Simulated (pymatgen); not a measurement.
# AlIn₂N₃: X-ray and neutron lines compared

AlIn₂N₃, orthorhombic, space group Cmc2₁ (No. 36), with a = 10.296 Å, b = 5.926 Å and c = 5.500 Å (computed by DFT). Both patterns were computed from this one structure by kinematic theory, for Mo Kα₁ radiation (0.7093 Å) and neutrons of 1.909 Å (nuclear scattering alone). The axis Q = 4π sin θ/λ doesn’t depend on the wavelength, so lines of the same planes stand at the same place.

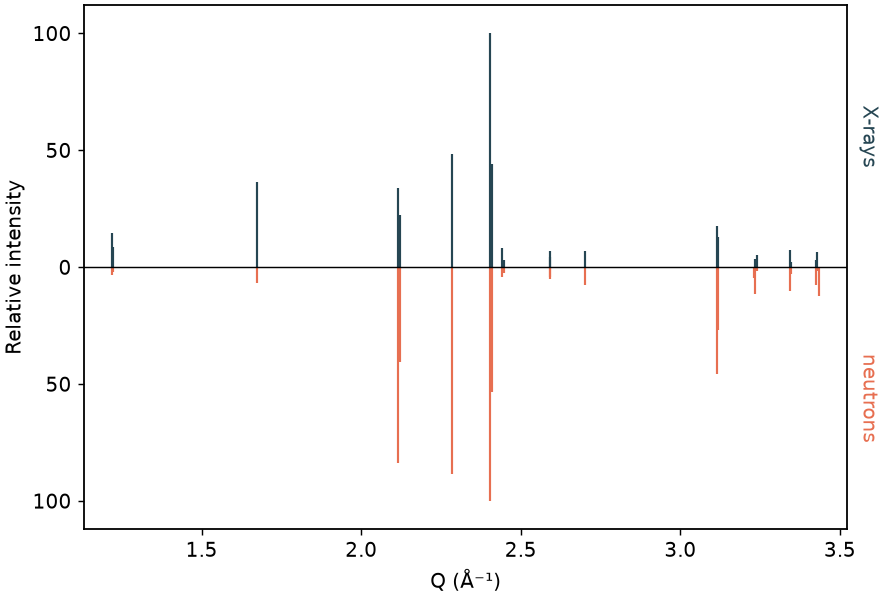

(311), at d = 2.613 Å, is the strongest line with both in the range shown. (310) goes from 34 % with X-rays to 84 % with neutrons. (111) goes from 37 % with X-rays to 7 % with neutrons. X-rays scatter from electrons, so In with 49 of them outweighs N with 7, and the atoms' scattering falls off towards high Q. Neutrons scatter from nuclei, without such a fall-off, and with scattering lengths that have nothing to do with the number of electrons: 4.1 fm for In, 3.4 fm for Al and 9.4 fm for N. Both patterns are scaled to their strongest line in the range shown; lines under about 0.5 % are missing. Whether AlIn₂N₃ takes this structure at room conditions isn't tested here.

Wall times of the underlying runs (pymatgen, AlIn2N3), all on 1 thread of Arm Neoverse V1, shared host:

| run | wall time |
| --- | --- |
| X-ray powder pattern | 1.4 s |
| neutron powder pattern | 1.4 s |
